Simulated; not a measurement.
# Infrared spectrum of AlN from first principles

AlN, hexagonal, space group P6₃/mmc (No. 194), a = 3.276 Å and c = 4.102 Å. Zone-centre modes computed with LDA by linear response, at the computed lattice constants. Each line is drawn with a width of 12 cm⁻¹, chosen for the plot; the lines are those of transverse modes, and the longitudinal ones of polar modes lie higher.

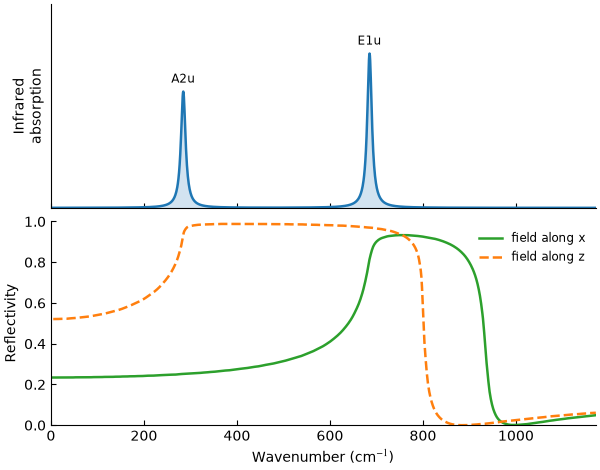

## Questions

1. At which wavenumber is the strongest infrared line?
2. How many lines does the infrared spectrum show, counting those above 3 % of the strongest?

## Answers

1. 685.2 cm⁻¹.
2. Two, although there are 9 optical modes at the zone centre.

| frequency (cm⁻¹) | modes | infrared (strongest = 100) |
| --- | --- | --- |
| 284.6 | 1 | 75 |
| 337.9 | 2 | 0 |
| 417.2 | 1 | 0 |
| 685.2 | 2 | 100 |
| 687.6 | 1 | 0 |
| 701.1 | 2 | 0 |

With the field along x more than 80 % of the light is reflected from about 685 to 900 cm⁻¹: the reststrahlen band. The reflectivity treats each mode as an oscillator whose damping is assumed to be 2 % of its frequency.

This is not the usual form of AlN, which has the space group P6₃mc.

Cost of the run (DFPT phonons, LDA, AlN, 4 atoms, k-mesh 9×9×6, cutoff 420 eV): 32 s of wall time on 2 threads of Arm Neoverse V2, shared host.
